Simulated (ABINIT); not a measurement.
# The band structure of RbBr

RbBr in the cubic space group Pm3̄m, with a = 4.126 Å. The plot shows bands taken from an LDA calculation by ABINIT (a plane-wave cutoff of 490 eV). Dots are the computed points. Zero is the top of the valence band.

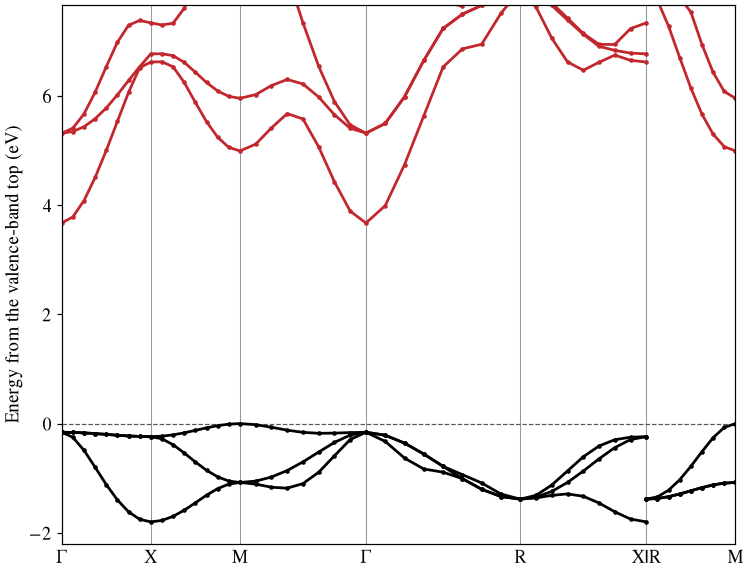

Along this path the valence-band top lies at M and the conduction-band bottom at Γ. The gap between them is 3.67 eV and indirect; the smallest vertical gap is 3.83 eV, at Γ. The uppermost set of filled bands, three in number, spans 1.8 eV on these lines. LDA as a rule gives too small a gap, so the measured one is probably larger. Spin–orbit coupling isn't included. This is not the usual form of RbBr, which has the space group Fm3̄m.

```
point  highest filled (eV)  lowest empty (eV)  difference (eV)
    Γ                −0.16               3.67             3.83
    X                −0.24               6.62             6.86
    M                 0.00               4.99             4.99
    R                −1.38               7.95             9.33
```

Some of these levels lie outside the frame of the plot.

Measured cost of this study's runs, whether or not they are used above (ABINIT, LDA, RbBr, 2 atoms, cutoff 18 Ha), all on 4 MPI ranks of Arm Neoverse V1, shared host:

| run | k-mesh | wall time |
| --- | --- | --- |
| SCF | 6×6×6 | 5.5 s |
| bands | – | 7 s |

Each time is that of one step. Some steps read the files of earlier runs, which need not all be listed here.
